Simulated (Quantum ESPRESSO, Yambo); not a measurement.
BAs (F-43m), treated twice.

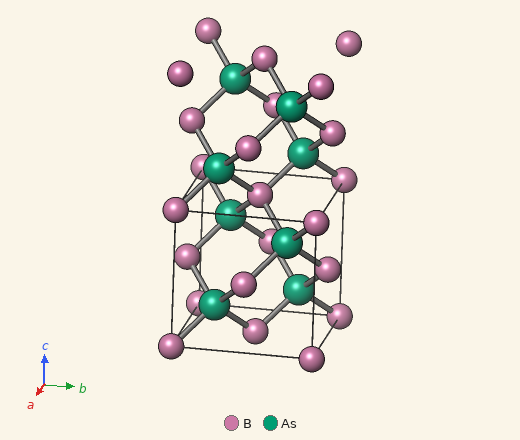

The structure (boron pink, arsenic teal). Bonds to atoms that aren't drawn are left out. 1×1×2 conventional cells are drawn. Some periodic images of atoms are drawn too.

The structure is cubic, space group F-43m (No. 216). The conventional cell has a = 4.777 Å, b = 4.777 Å, c = 4.777 Å, α = 90.00°, β = 90.00°, γ = 90.00°. Nearest to B lie 4 As at 2.07 Å. Nearest to As lie 4 B at 2.07 Å. Farther neighbours are not listed.

```xyz
2
Lattice="0.0000 2.3885 2.3885 2.3885 0.0000 2.3885 2.3885 2.3885 0.0000" Properties=species:S:1:pos:R:3 pbc="T T T"
B     0.0000    0.0000    0.0000
As    1.1942    1.1942    1.1942
```

The cell and positions come from the Crystallography Open Database and are kept as given unless a step says otherwise.

The first (Yambo, G0W0 on PBE, norm-conserving files, 6×6×6 mesh, 144 bands, screening to 231.3 eV, Godby-Needs plasmon pole) moved the gap on the mesh from 1.29 eV to 1.91 eV.

What gap does the second give (Yambo, one-shot COHSEX on PBE, norm-conserving files, 6×6×6 mesh, 144 bands, screening to 231.3 eV, static)?

2.60 eV, that is +0.69 eV from the first. The static limit lacks the factor Z and usually overshoots.

In the one-shot COHSEX run levels were corrected at 2 k points alone, so a gap called «on the mesh» is the least over those, and an edge elsewhere would be missed.

A denser mesh or path gives a starting gap of 1.21 eV: the GW mesh misses a band edge, so its gaps are not the fundamental one.

Wall times in the study that this comes from, which may hold more runs than are used here (PBE, BAs, 2 atoms, cutoff 100 Ry), all on 4 MPI ranks of Arm Neoverse V1, shared host:

| program | run | k-mesh | bands | wall time |
| --- | --- | --- | --- | --- |
| Quantum ESPRESSO's pw.x | SCF | 8×8×8 | – | 11 s |
| Quantum ESPRESSO's pw.x | states at fixed density | 6×6×6 | 334 | 63 s |

Each time is that of one step. Some steps read the files of earlier runs, which need not all be listed here.

[Paths, hosts, dates, memory and timing lines, banners, echoed tables and standing remarks are left out of the program output.]

[Logs are printed without paths, hosts, clocks, repeated set-up lines and the standing remarks that a program may print on its own settings, such as how far it seeks lower states.]

[Runs of the session that timed out or met a known fault of the program may be left out.]

[Hosts, paths, dates, database ids (printed as entryN), source tags and the programs' standing remarks are cut or masked in the printed files.]

[This study's Quantum ESPRESSO runs used version 7.5.]
